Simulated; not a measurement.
# Al₂Pt: phonon dispersion

Al₂Pt in the cubic space group Fm3̄m, a = 5.896 Å. The plot shows phonons computed with PBEsol by linear response on a 4 × 4 × 4 mesh of wavevectors (a plane-wave cutoff of 420 eV and 12 × 12 × 12 k-points), at the computed lattice constants. Acoustic and optical branches have colours of their own. The density of states is smoothed a little.

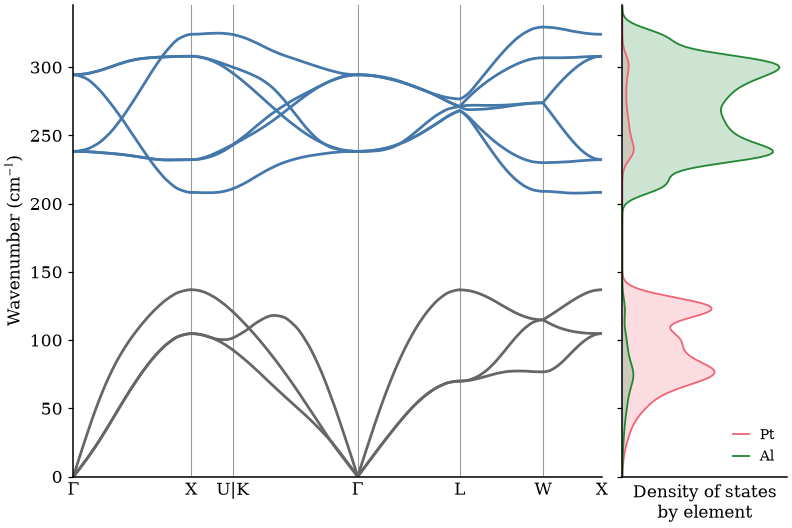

Nine branches are drawn, three for each of the three atoms of the primitive cell. The top of the dispersion is 329 cm⁻¹, reached at W. A gap from 137 to 208 cm⁻¹ parts the acoustic from the optical branches. Under the gap Pt carries about 90 % of the kinetic energy, over it Al carries about 95 %. Half of the modes lie below 243 cm⁻¹. With these modes the heat capacity at 300 K is 91 % of the Dulong–Petit value.

The run (DFPT phonons, PBEsol, Al2Pt, 3 atoms, k-mesh 12×12×12, cutoff 420 eV, q-mesh 4×4×4) took 4.6 min on 4 threads of Arm Neoverse V2, shared host.
